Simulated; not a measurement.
# KBr (Pm-3m): heat capacity C_V against temperature, fitted and tested on a withheld row

System: KBr (Pm-3m), 1 K and 1 Br in the cell. Cell as run: a = 3.828, b = 3.828, c = 3.828 Å, angles 90.0, 90.0, 90.0°, 2 atoms. From the study “KBr (Pm-3m): from the cell to its phonons”.

Method: DFT LDA, scalar-relativistic, plane waves, PAW; PAW set soft_1. Settings shared by all rows: cutoff 420 eV, 8×8×8 k-mesh, 4×4×4 q-mesh, fixed occupations, PAW set soft 1. Without the field, the optical modes at Γ form one degenerate level at 106 cm⁻¹. With the macroscopic field of the longitudinal modes the top of the zone-centre spectrum lies at 163 cm⁻¹, against 106 cm⁻¹ without it. These are harmonic frequencies at zero temperature: anharmonic shifts, linewidths and thermal expansion are left out.

Harmonic thermodynamic functions per atom, from the density of states. Interpolated from a 4×4×4 q mesh.

Results; the value marked ? is withheld:

```
temperature (K)  heat capacity C_V (J/mol-atom/K)
              0                              0.00
             50                             14.20
            100                             21.30
            200                                 ?
            300                             24.49
            400                             24.68
            500                             24.78
            600                             24.83
            700                             24.86
            800                             24.88
            900                             24.89
           1000                             24.90
```

Q: Fit the rows given and predict the heat capacity C_V at temperature = 200 K.

**Law.** At high temperature the harmonic heat capacity approaches 3R as C_V = 3R (1 − Θ²/20T² + b/T⁴), a parabola in 1/T², with Θ the second-moment Debye temperature. Only rows above 0.85 × 3R are used. In symbols, C_V = c0 + c1 w + c2 w², w = 10⁴/T², with heat capacity C_V in J/mol-atom/K.

**Fit.** Least squares on 9 rows gives c0 = 24.943, c1 = -4.1495 and c2 = 0.50649.

```
temperature (K)         w  computed     fit  computed − fit
            100         1     21.30  21.300           0.000
            300   0.11111     24.49  24.488           0.002
            400    0.0625     24.68  24.686          -0.006
            500      0.04     24.78  24.778           0.002
            600  0.027778     24.83  24.828           0.002
            700  0.020408     24.86  24.859           0.001
            800  0.015625     24.88  24.878           0.002
            900  0.012346     24.89  24.892          -0.002
           1000      0.01     24.90  24.902          -0.002
```

The intercept, 24.94, stands against 3R = 24.94 J/(mol K). From the linear term, Θ = √(−20 × 10⁴ c1 / c0) = 182 K.

**Prediction.** At temperature = 200 K, w = 0.25, so the law predicts 23.937 J/mol-atom/K. The computed value is 23.94 J/mol-atom/K, within one unit of its last digit of the prediction. The row lies between fitted rows, so this is an interpolation. The miss is of the size of the rounding of the printed values.

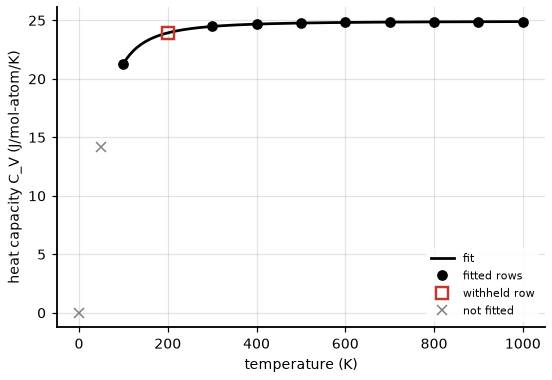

The rows, the fitted law and the withheld row.

Run time: 68 s on 4 threads of Arm Neoverse V2, shared host (DFPT phonons, LDA, KBr, 2 atoms, k-mesh 8×8×8, cutoff 420 eV, q-mesh 4×4×4).

[Logs are printed without paths, hosts, clocks, repeated set-up lines and the standing remarks that a program may print on its own settings, such as how far it seeks lower states.]

[Hosts, paths, dates, database ids (printed as entryN), source tags and the programs' standing remarks are cut or masked in the printed files.]
